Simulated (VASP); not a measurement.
# How U changes CoSi, part 3 of 4

Aim: follow the moments and the gap of CoSi as U grows. The start is a cell from a database of measured crystal structures.

VASP 6.6.1, plane waves and PAW; the level of theory is named at each step.

So far. Step 4 (Series over U, start order fm, U 2): Energy at zero smearing: -47.52694 eV. Step 5 (Series over U, start order AFM, U 2): Energy at zero smearing: -47.52694 eV.

The database entry behind the starting cell differs from later determinations by our own check (0.1 to 0.3 % short, probably kX units), so it need not match the best structure at ambient conditions.

## 6. Series over U, start order fm, U 4

This step: PBE, DFT+U (Co d 4 eV), spin-polarised from a ferromagnetic start; plane waves and PAW (Co, Si) (VASP 6.6.1).

INCAR

```
SYSTEM = CoSi
PREC = Normal
ENCUT = 350
EDIFF = 1E-06
NELM = 150
ISMEAR = 0
SIGMA = 0.05
LREAL = .FALSE.
ALGO = Normal
GGA = PE
NBANDS = 40
ISPIN = 2
MAGMOM = 2 2 2 2 0 0 0 0
LDAU = .TRUE.
LDAUTYPE = 2
LDAUL = 2 -1
LDAUU = 4 0
LDAUJ = 0 0
LDAUPRINT = 1
LASPH = .TRUE.
LMAXMIX = 4
LORBIT = 11
LWAVE = .FALSE.
LCHARG = .FALSE.
AMIX = 0.2
BMIX = 1E-04
AMIX_MAG = 0.8
BMIX_MAG = 1E-04
NEDOS = 1200
```

POSCAR

```
CoSi
1.0
    4.4380000000      0.0000000000      0.0000000000
    0.0000000000      4.4380000000      0.0000000000
    0.0000000000      0.0000000000      4.4380000000
Co Si
4 4
Direct
    0.8600000000      0.6400000000      0.3600000000
    0.6400000000      0.3600000000      0.8600000000
    0.3600000000      0.8600000000      0.6400000000
    0.1400000000      0.1400000000      0.1400000000
    0.1570000000      0.3430000000      0.6570000000
    0.3430000000      0.6570000000      0.1570000000
    0.6570000000      0.1570000000      0.3430000000
    0.8430000000      0.8430000000      0.8430000000
```

KPOINTS

```
Automatic mesh
0
Gamma
4 4 4
0 0 0
```

Potentials, in the order of the species: Co and Si (PBE family, release 64).

Command:

```bash
mpirun -np 1 vasp_std
```

The program printed:

```text
[... set-up lines as in an earlier step ...]
 entering main loop
       N       E                     dE             d eps       ncg     rms          rms(c)
DAV:   1     0.302236360300E+03    0.30224E+03   -0.16687E+04  1760   0.110E+03
DAV:   2    -0.203639706954E+02   -0.32260E+03   -0.30256E+03  1784   0.283E+02
DAV:   3    -0.424686684237E+02   -0.22105E+02   -0.21219E+02  2096   0.911E+01
DAV:   4    -0.430286575239E+02   -0.55999E+00   -0.55828E+00  2064   0.137E+01
[...]
DAV:   8    -0.406014531253E+02    0.25610E-01   -0.64576E-01  2656   0.753E+00    0.498E+00
DAV:   9    -0.406247634960E+02   -0.23310E-01   -0.19465E-01  2256   0.461E+00    0.202E+00
DAV:  10    -0.406602107710E+02   -0.35447E-01   -0.35140E-02  2352   0.232E+00    0.102E+00
[... 108 further cycles ...]
DAV: 119    -0.407173985897E+02   -0.16784E-03   -0.39490E-05  2552   0.533E-02    0.331E-01
DAV: 120    -0.407176241495E+02   -0.22556E-03   -0.88207E-06  2160   0.526E-02    0.301E-01
DAV: 121    -0.407176883883E+02   -0.64239E-04   -0.29752E-05  2496   0.793E-02    0.290E-01
DAV: 122    -0.407171549573E+02    0.53343E-03   -0.46952E-05  2760   0.126E-01    0.352E-01
[...]
DAV: 126    -0.407187166555E+02   -0.36820E-03   -0.31746E-04  2656   0.328E-01    0.318E-02
DAV: 127    -0.407187243222E+02   -0.76667E-05   -0.80111E-05  1960   0.709E-02    0.309E-02
DAV: 128    -0.407187238928E+02    0.42938E-06   -0.15232E-06  1128   0.109E-02
   1 F= -.40718724E+02 E0= -.40716288E+02  d E =-.487140E-02  mag=     3.9921
```

Elapsed: 4.3 min, on 1 MPI rank of AMD EPYC 7R43, shared host; peak memory 0.12 GiB.

From OUTCAR (step 6):

```text
  Total        1.3103124      1.3103124      1.3103124      0.0000000      0.0000000      0.0000000
  in kB       24.0172638     24.0172638     24.0172638      0.0000000      0.0000000      0.0000000
  external PRESSURE =      24.0172638 kB  Pullay stress =       0.0000000 kB

 POSITION                                       TOTAL-FORCE (eV/Angst)
 -----------------------------------------------------------------------------------
      3.81668      2.84032      1.59768         0.030302     -0.030302      0.030302
      2.84032      1.59768      3.81668        -0.030302      0.030302      0.030302
      1.59768      3.81668      2.84032         0.030302      0.030302     -0.030302
      0.62132      0.62132      0.62132        -0.030302     -0.030302     -0.030302
      0.69677      1.52223      2.91577        -0.037830      0.037830     -0.037830
      1.52223      2.91577      0.69677         0.037830     -0.037830     -0.037830
      2.91577      0.69677      1.52223        -0.037830     -0.037830      0.037830
      3.74123      3.74123      3.74123         0.037830      0.037830      0.037830
 -----------------------------------------------------------------------------------
    total drift:                               -0.000003     -0.000001     -0.000000

  FREE ENERGIE OF THE ION-ELECTRON SYSTEM (eV)
  ---------------------------------------------------
  free  energy   TOTEN  =       -40.7187238928 eV

  energy  without entropy=      -40.7138524963  energy(sigma->0) =      -40.71628819

 magnetization (x)
# of ion       s       p       d       tot
------------------------------------------
    1        0.001  -0.013   1.109   1.098
    2        0.001  -0.013   1.109   1.098
    3        0.001  -0.013   1.109   1.098
    4        0.001  -0.013   1.109   1.098
    5        0.003  -0.018   0.000  -0.016
    6        0.003  -0.018   0.000  -0.016
    7        0.003  -0.018   0.000  -0.016
    8        0.003  -0.018   0.000  -0.016
--------------------------------------------------
tot          0.016  -0.124   4.435   4.327

[... 2 parts as in an earlier step ...]

[... 1 further part left out ...]
[key lines of the parts left out:]
E-fermi :  12.6406
```

The magnetic state follows from one typed start and may not be the lowest. A U on the itinerant d states of such a compound is hard to justify; it moves the bands at the Fermi level and favours large moments.

Spin moment in the PAW sphere by atom:

| atom | spin moment in the PAW sphere (μB) |
| --- | --- |
| Co1 | 1.10 |
| Co2 | 1.10 |
| Co3 | 1.10 |
| Co4 | 1.10 |
| Si5 | -0.02 |
| Si6 | -0.02 |
| Si7 | -0.02 |
| Si8 | -0.02 |

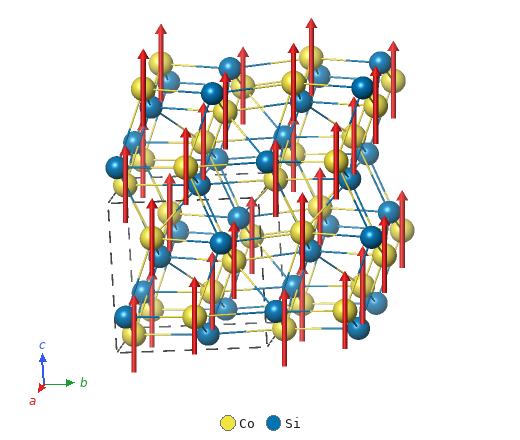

Spin moment in the PAW sphere as arrows, the longest 1.10 μB. Up and down stand for the sign. Arrows give size and sign along the axis of quantisation, drawn up and down the page. 2×2×2 cells are drawn.

Energy at zero smearing: -40.71629 eV.

## 7. Series over U, start order AFM, U 4

This step: PBE, DFT+U (Co d 4 eV), spin-polarised from an antiferromagnetic start; plane waves and PAW (Co, Si) (VASP 6.6.1).

INCAR, as its differences from that of step 6:

```diff
@@ -12,3 +12,3 @@
 ISPIN = 2
-MAGMOM = 2 2 2 2 0 0 0 0
+MAGMOM = 2 -2 2 -2 0 0 0 0
 LDAU = .TRUE.
```

POSCAR is that of step 6.

KPOINTS is that of step 6.

Command:

```bash
mpirun -np 1 vasp_std
```

The program printed:

```text
[... set-up lines as in an earlier step ...]
 entering main loop
       N       E                     dE             d eps       ncg     rms          rms(c)
DAV:   1     0.301536778773E+03    0.30154E+03   -0.16542E+04  4320   0.110E+03
DAV:   2    -0.202661385576E+02   -0.32180E+03   -0.30193E+03  4352   0.282E+02
DAV:   3    -0.431340805166E+02   -0.22868E+02   -0.22045E+02  5112   0.932E+01
DAV:   4    -0.437149975562E+02   -0.58092E+00   -0.57920E+00  4992   0.141E+01
[...]
DAV:  25    -0.405864553335E+02   -0.27160E-05   -0.75307E-05  5800   0.592E-02    0.404E-03
DAV:  26    -0.405864572161E+02   -0.18826E-05   -0.12887E-05  4584   0.236E-02    0.278E-03
DAV:  27    -0.405864576543E+02   -0.43822E-06   -0.11577E-06  2208   0.982E-03
   1 F= -.40586458E+02 E0= -.40586458E+02  d E =-.530973E-08  mag=    -0.0000
```

The job ended after 1.8 min (1 MPI rank; peak memory 0.15 GiB).

Parts of OUTCAR (step 7):

```text
  Total       -1.8845976     -2.5844889     -2.4697255      0.0000000      0.0000000      0.0000000
  in kB      -34.5435788    -47.3721794    -45.2686324      0.0000000      0.0000000      0.0000000
  external PRESSURE =     -42.3947968 kB  Pullay stress =       0.0000000 kB

 POSITION                                       TOTAL-FORCE (eV/Angst)
 -----------------------------------------------------------------------------------
      3.81668      2.84032      1.59768        -0.126544     -0.075372     -0.131371
      2.84032      1.59768      3.81668         0.126544      0.075372     -0.131371
      1.59768      3.81668      2.84032        -0.126544      0.075372      0.131371
      0.62132      0.62132      0.62132         0.126544     -0.075372      0.131371
      0.69677      1.52223      2.91577         0.069738      0.002055     -0.031778
      1.52223      2.91577      0.69677        -0.069738     -0.002055     -0.031778
      2.91577      0.69677      1.52223         0.069738     -0.002055      0.031778
      3.74123      3.74123      3.74123        -0.069738      0.002055      0.031778
 -----------------------------------------------------------------------------------
    total drift:                               -0.000001      0.000002     -0.000000

  FREE ENERGIE OF THE ION-ELECTRON SYSTEM (eV)
  ---------------------------------------------------
  free  energy   TOTEN  =       -40.5864576543 eV

  energy  without entropy=      -40.5864576490  energy(sigma->0) =      -40.58645765

 magnetization (x)
# of ion       s       p       d       tot
------------------------------------------
    1        0.003  -0.001   0.779   0.781
    2       -0.003   0.001  -0.779  -0.781
    3        0.003  -0.001   0.779   0.781
    4       -0.003   0.001  -0.779  -0.781
    5        0.002   0.012   0.000   0.013
    6       -0.002  -0.012   0.000  -0.013
    7        0.002   0.012   0.000   0.013
    8       -0.002  -0.012   0.000  -0.013
--------------------------------------------------
tot          0.000   0.000   0.000   0.000

[... 2 parts as in an earlier step ...]

[... 1 further part left out ...]
[key lines of the parts left out:]
E-fermi :  12.1676
```

The gap is read on the k-mesh alone, so it is an upper bound where the band edges lie off the mesh.

A gap read on the k-mesh alone can miss the band edges.

Energy at zero smearing: -40.58646 eV.

## 8. Series over U, start order fm, U 6

This step: PBE, DFT+U (Co d 6 eV), spin-polarised from a ferromagnetic start; plane waves and PAW (Co, Si) (VASP 6.6.1).

INCAR, as its differences from that of step 7:

```diff
@@ -12,8 +12,8 @@
 ISPIN = 2
-MAGMOM = 2 -2 2 -2 0 0 0 0
+MAGMOM = 2 2 2 2 0 0 0 0
 LDAU = .TRUE.
-LDAUTYPE = 2
+LDAUTYPE = 1
 LDAUL = 2 -1
-LDAUU = 4 0
-LDAUJ = 0 0
+LDAUU = 6 0
+LDAUJ = 0.9 0
 LDAUPRINT = 1
```

POSCAR is that of step 7.

KPOINTS is that of step 7.

Command:

```bash
mpirun -np 1 vasp_std
```

The program printed:

```text
[... set-up lines as in an earlier step ...]
 entering main loop
       N       E                     dE             d eps       ncg     rms          rms(c)
DAV:   1     0.305824797195E+03    0.30582E+03   -0.16747E+04  1760   0.111E+03
DAV:   2    -0.158565713029E+02   -0.32168E+03   -0.30228E+03  1776   0.282E+02
DAV:   3    -0.383963064430E+02   -0.22540E+02   -0.21652E+02  2104   0.925E+01
DAV:   4    -0.389459572044E+02   -0.54965E+00   -0.54803E+00  2064   0.137E+01
[...]
DAV:  23    -0.380512961988E+02   -0.12709E-04   -0.31049E-05  1728   0.615E-02    0.619E-03
DAV:  24    -0.380512991116E+02   -0.29129E-05   -0.10544E-05  1816   0.251E-02    0.417E-03
DAV:  25    -0.380512998785E+02   -0.76688E-06   -0.11717E-06  1056   0.109E-02
   1 F= -.38051300E+02 E0= -.38049104E+02  d E =-.439273E-02  mag=     4.0001
```

The job ended after 52 s (1 MPI rank; peak memory 0.11 GiB).

OUTCAR, selected parts (step 8):

```text
  Total        2.1739183      2.1739183      2.1739183     -0.0000000     -0.0000000      0.0000000
  in kB       39.8466579     39.8466579     39.8466579     -0.0000000     -0.0000000      0.0000000
  external PRESSURE =      39.8466579 kB  Pullay stress =       0.0000000 kB

 POSITION                                       TOTAL-FORCE (eV/Angst)
 -----------------------------------------------------------------------------------
      3.81668      2.84032      1.59768        -0.014676      0.014676     -0.014676
      2.84032      1.59768      3.81668         0.014676     -0.014676     -0.014676
      1.59768      3.81668      2.84032        -0.014676     -0.014676      0.014676
      0.62132      0.62132      0.62132         0.014676      0.014676      0.014676
      0.69677      1.52223      2.91577        -0.088032      0.088032     -0.088032
      1.52223      2.91577      0.69677         0.088032     -0.088032     -0.088032
      2.91577      0.69677      1.52223        -0.088032     -0.088032      0.088032
      3.74123      3.74123      3.74123         0.088032      0.088032      0.088032
 -----------------------------------------------------------------------------------
    total drift:                               -0.000005     -0.000002     -0.000000

  FREE ENERGIE OF THE ION-ELECTRON SYSTEM (eV)
  ---------------------------------------------------
  free  energy   TOTEN  =       -38.0512998785 eV

  energy  without entropy=      -38.0469071463  energy(sigma->0) =      -38.04910351

 magnetization (x)
# of ion       s       p       d       tot
------------------------------------------
    1       -0.001  -0.023   1.176   1.152
    2       -0.001  -0.023   1.176   1.152
    3       -0.001  -0.023   1.176   1.152
    4       -0.001  -0.023   1.176   1.152
    5       -0.004  -0.033   0.000  -0.037
    6       -0.004  -0.033   0.000  -0.037
    7       -0.004  -0.033   0.000  -0.037
    8       -0.004  -0.033   0.000  -0.037
--------------------------------------------------
tot         -0.019  -0.225   4.704   4.459

[... 2 parts as in an earlier step ...]

[... 1 further part left out ...]
[key lines of the parts left out:]
E-fermi :  12.4817
```

Energy at zero smearing: -38.04910 eV.

The run ends at a pressure of 3.98 GPa, with forces up to 0.15 eV/Å.

## 9. Series over U, start order AFM, U 6

This step: PBE, DFT+U (Co d 6 eV), spin-polarised from an antiferromagnetic start; plane waves and PAW (Co, Si) (VASP 6.6.1).

INCAR, as its differences from that of step 8:

```diff
@@ -12,3 +12,3 @@
 ISPIN = 2
-MAGMOM = 2 2 2 2 0 0 0 0
+MAGMOM = 2 -2 2 -2 0 0 0 0
 LDAU = .TRUE.
```

POSCAR is that of step 8.

KPOINTS is that of step 8.

Command:

```bash
mpirun -np 1 vasp_std
```

The program printed:

```text
[... set-up lines as in an earlier step ...]
 entering main loop
       N       E                     dE             d eps       ncg     rms          rms(c)
DAV:   1     0.305289253863E+03    0.30529E+03   -0.16596E+04  4320   0.110E+03
DAV:   2    -0.157358149997E+02   -0.32103E+03   -0.30141E+03  4360   0.281E+02
DAV:   3    -0.391249457918E+02   -0.23389E+02   -0.22600E+02  5072   0.950E+01
DAV:   4    -0.396996390265E+02   -0.57469E+00   -0.57287E+00  5000   0.141E+01
[...]
DAV: 106    -0.374904665698E+02   -0.31834E-05   -0.39234E-05  4864   0.529E-02    0.540E-03
DAV: 107    -0.374904684518E+02   -0.18820E-05   -0.14614E-05  4224   0.246E-02    0.621E-03
DAV: 108    -0.374904692731E+02   -0.82132E-06   -0.40295E-06  2272   0.166E-02
   1 F= -.37490469E+02 E0= -.37490469E+02  d E =-.597368E-11  mag=    -0.0000
```

The job ended after 7.3 min (1 MPI rank; peak memory 0.15 GiB).

Parts of OUTCAR (step 9):

```text
  Total        0.1069803      0.2493214      0.2893145      0.0000000      0.0000000      0.0000000
  in kB        1.9608860      4.5699164      5.3029661      0.0000000      0.0000000      0.0000000
  external PRESSURE =       3.9445895 kB  Pullay stress =       0.0000000 kB

 POSITION                                       TOTAL-FORCE (eV/Angst)
 -----------------------------------------------------------------------------------
      3.81668      2.84032      1.59768        -0.068246      0.155344      0.041303
      2.84032      1.59768      3.81668         0.068246     -0.155344      0.041303
      1.59768      3.81668      2.84032        -0.068246     -0.155344     -0.041303
      0.62132      0.62132      0.62132         0.068246      0.155344     -0.041303
      0.69677      1.52223      2.91577         0.078267      0.185334     -0.004344
      1.52223      2.91577      0.69677        -0.078267     -0.185334     -0.004344
      2.91577      0.69677      1.52223         0.078267     -0.185334      0.004344
      3.74123      3.74123      3.74123        -0.078267      0.185334      0.004344
 -----------------------------------------------------------------------------------
    total drift:                               -0.000004      0.000003     -0.000000

  FREE ENERGIE OF THE ION-ELECTRON SYSTEM (eV)
  ---------------------------------------------------
  free  energy   TOTEN  =       -37.4904692731 eV

  energy  without entropy=      -37.4904692731  energy(sigma->0) =      -37.49046927

 magnetization (x)
# of ion       s       p       d       tot
------------------------------------------
    1        0.006   0.010   0.951   0.967
    2       -0.006  -0.010  -0.951  -0.967
    3        0.006   0.010   0.951   0.967
    4       -0.006  -0.010  -0.951  -0.967
    5        0.005   0.013   0.000   0.017
    6       -0.005  -0.013   0.000  -0.017
    7        0.005   0.013   0.000   0.017
    8       -0.005  -0.013   0.000  -0.017
--------------------------------------------------
tot          0.000   0.000   0.000   0.000

[... 2 parts as in an earlier step ...]

[... 1 further part left out ...]
[key lines of the parts left out:]
E-fermi :  12.3016
```

Energy at zero smearing: -37.49047 eV.

The run ends at a pressure of 0.39 GPa, with forces up to 0.20 eV/Å.

## 10. Series over U, start order fm, U 8

This step: PBE, DFT+U (Co d 8 eV), spin-polarised from a ferromagnetic start; plane waves and PAW (Co, Si) (VASP 6.6.1).

INCAR, as its differences from that of step 9:

```diff
@@ -12,8 +12,8 @@
 ISPIN = 2
-MAGMOM = 2 -2 2 -2 0 0 0 0
+MAGMOM = 2 2 2 2 0 0 0 0
 LDAU = .TRUE.
-LDAUTYPE = 1
+LDAUTYPE = 2
 LDAUL = 2 -1
-LDAUU = 6 0
-LDAUJ = 0.9 0
+LDAUU = 8 0
+LDAUJ = 0 0
 LDAUPRINT = 1
```

POSCAR is that of step 9.

KPOINTS is that of step 9.

Command:

```bash
mpirun -np 1 vasp_std
```

The program printed:

```text
[... set-up lines as in an earlier step ...]
 entering main loop
       N       E                     dE             d eps       ncg     rms          rms(c)
DAV:   1     0.314768817515E+03    0.31477E+03   -0.16906E+04  1760   0.111E+03
DAV:   2    -0.434621014360E+01   -0.31912E+03   -0.30060E+03  1776   0.280E+02
DAV:   3    -0.283300347180E+02   -0.23984E+02   -0.23128E+02  2104   0.965E+01
DAV:   4    -0.288670600670E+02   -0.53703E+00   -0.53574E+00  2032   0.139E+01
[...]
DAV:  33    -0.303729097499E+02   -0.93258E-05   -0.91255E-05  2912   0.119E-01    0.679E-03
DAV:  34    -0.303729147763E+02   -0.50264E-05   -0.23851E-05  1912   0.423E-02    0.349E-03
DAV:  35    -0.303729156807E+02   -0.90441E-06   -0.21422E-06  1152   0.196E-02
   1 F= -.30372916E+02 E0= -.30370928E+02  d E =-.397613E-02  mag=     4.2199
```

Elapsed: 65 s, on 1 MPI rank; peak memory 0.12 GiB.

OUTCAR, selected parts (step 10):

```text
  Total        5.2575712      5.2575712      5.2575712      0.0000000      0.0000000      0.0000000
  in kB       96.3682238     96.3682238     96.3682238      0.0000000      0.0000000      0.0000000
  external PRESSURE =      96.3682238 kB  Pullay stress =       0.0000000 kB

 POSITION                                       TOTAL-FORCE (eV/Angst)
 -----------------------------------------------------------------------------------
      3.81668      2.84032      1.59768        -0.098694      0.098694     -0.098694
      2.84032      1.59768      3.81668         0.098694     -0.098694     -0.098694
      1.59768      3.81668      2.84032        -0.098694     -0.098694      0.098694
      0.62132      0.62132      0.62132         0.098694      0.098694      0.098694
      0.69677      1.52223      2.91577        -0.189672      0.189672     -0.189672
      1.52223      2.91577      0.69677         0.189672     -0.189672     -0.189672
      2.91577      0.69677      1.52223        -0.189672     -0.189672      0.189672
      3.74123      3.74123      3.74123         0.189672      0.189672      0.189672
 -----------------------------------------------------------------------------------
    total drift:                               -0.000007     -0.000004     -0.000000

  FREE ENERGIE OF THE ION-ELECTRON SYSTEM (eV)
  ---------------------------------------------------
  free  energy   TOTEN  =       -30.3729156807 eV

  energy  without entropy=      -30.3689395486  energy(sigma->0) =      -30.37092761

 magnetization (x)
# of ion       s       p       d       tot
------------------------------------------
    1       -0.007  -0.041   1.421   1.373
    2       -0.007  -0.041   1.421   1.373
    3       -0.007  -0.041   1.421   1.373
    4       -0.007  -0.041   1.421   1.373
    5       -0.022  -0.086   0.000  -0.108
    6       -0.022  -0.086   0.000  -0.108
    7       -0.022  -0.086   0.000  -0.108
    8       -0.022  -0.086   0.000  -0.108
--------------------------------------------------
tot         -0.116  -0.505   5.683   5.062

[... 2 parts as in an earlier step ...]

[... 1 further part left out ...]
[key lines of the parts left out:]
E-fermi :  12.0498
```

Energy at zero smearing: -30.37093 eV.

The run ends at a pressure of 9.64 GPa, with forces up to 0.33 eV/Å.

(Continued in part 4 of 4.)

[Lines on the potential files, build, host, timing and source positions are cut from VASP's logs without a mark.]

[Logs are printed without paths, hosts, clocks, repeated set-up lines and the standing remarks that a program may print on its own settings, such as how far it seeks lower states.]

[Hosts, paths, dates, database ids (printed as entryN), source tags and the programs' standing remarks are cut or masked in the printed files.]

[Runs that stopped without an error message from VASP are left out.]

[In band tables of VASP the shares of atoms and orbitals are scaled to a sum of 1 inside the atoms' spheres.]
